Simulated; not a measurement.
# Paramagnetic NMR shifts of Na₃FeP₂O₈ against temperature

Na₃FeP₂O₈ (space group C2/c, No. 15). Its Fe ions each carry a spin of 5/2, and some of their spin density reaches the other nuclei. That density was computed with PBEsol (U = 4 eV on Fe), relaxed atoms and all moments parallel, and scaled down to the polarisation that a field gives above the ordering temperature, as S(S + 1)/(T − θ), with θ set to zero, which leaves the size of the shifts rough.

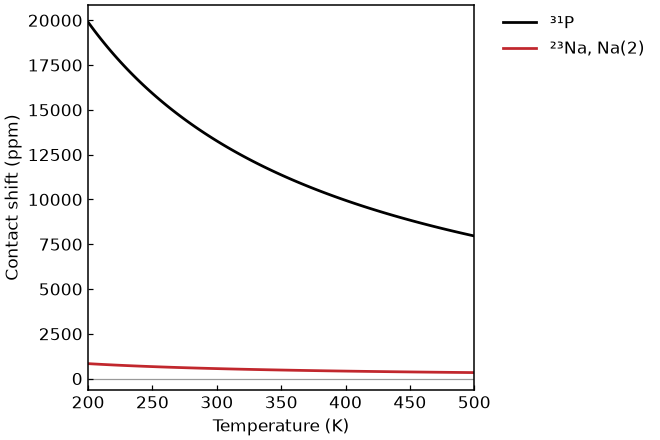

Of the nuclei drawn, P shifts most, from 18100 ppm at 220 K to 8290 ppm at 480 K. That doubling the temperature halves each shift follows from θ = 0 (Curie's law). O is not drawn. Ordinary chemical shifts hardly change with temperature, so such a plot tells the two apart. Orbital shifts and those from an anisotropic g aren't included.

Run time: 9.3 s on 8 threads of AMD EPYC 9R45 (Zen 5), shared host (SCF and fields at the nuclei, PBEsol+U, spin-polarised, Na3FeP2O8, 28 atoms, k-mesh 5×5×2, cutoff 420 eV).
